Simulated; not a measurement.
# Phonon dispersion of TaN

TaN in the cubic space group Fm3̄m; a = 4.375 Å. Frequencies computed with PBEsol from force constants that density-functional perturbation theory gave on 4 × 4 × 4 wavevectors, at the computed lattice constants.

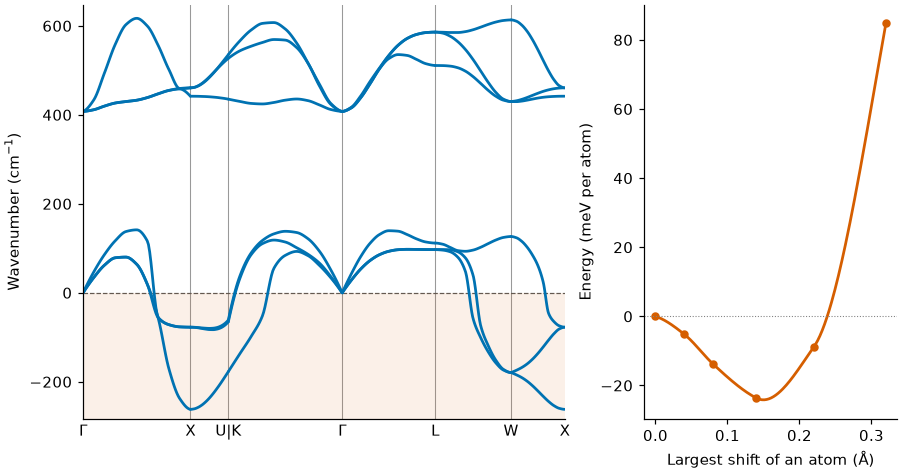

What lies below zero in the plot are imaginary frequencies. Three branches dip below zero; the softest mode has 262i cm⁻¹, at X. A static lattice of this kind isn't a minimum of the energy with PBEsol: displacing the atoms along the softest mode lowers it. In it Ta has 74 % of the kinetic energy. The right-hand panel shows the energy as the atoms are moved along this pattern in the fixed cell: it falls to −23.6 meV per atom at a shift of about 0.14 Å and then rises again, one side of a double well. Interpolated over the whole Brillouin zone, roughly 17 % of the modes are imaginary.

Cost of the run (DFPT phonons, PBEsol, TaN, 2 atoms, k-mesh 16×16×16, cutoff 420 eV, q-mesh 4×4×4): 4.2 min of wall time on 4 threads of Arm Neoverse V1, shared host.
